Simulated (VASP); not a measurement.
# NdSb: which moments are parallel?

NdSb in the cubic space group Fm3̄m. Collinear spins, PBE+U in VASP. Red arrows stand for moments up, blue ones for moments down; the arrows' direction in space is only a way to draw them. Other atoms are drawn small. Thin lines mark a cell that repeats in the calculation.

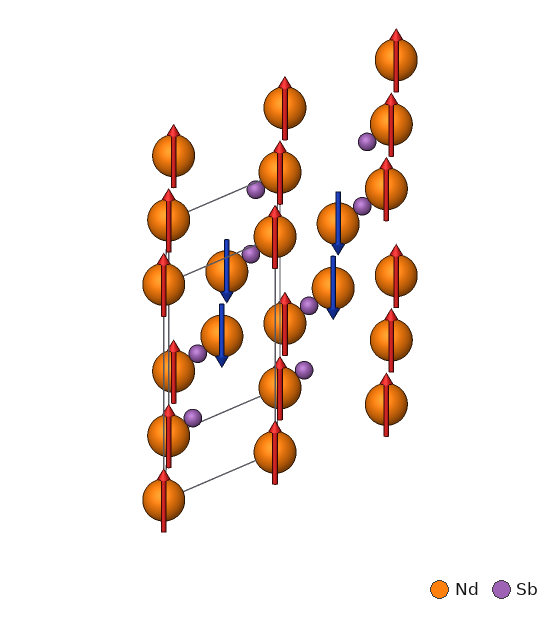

The Nd atoms carry 2.90 μB each, as VASP attributes them to the atoms. Counted once each, as many moments point up as down, so the order is antiferromagnetic; the picture shows some atoms more than once. Seen from any one Nd atom, of the 12 Nd at 4.48 Å, 6 are parallel and 6 antiparallel; all six Nd at 6.34 Å are antiparallel. Whether this order is the lowest in energy takes runs of other orders to tell.

Run time: 17 min on 4 MPI ranks of AMD EPYC 7R43 (Zen 3), shared host (VASP, SCF, PBE+U, spin-polarised, NdSb, 4 atoms, k-mesh 12×12×6, cutoff 410 eV).
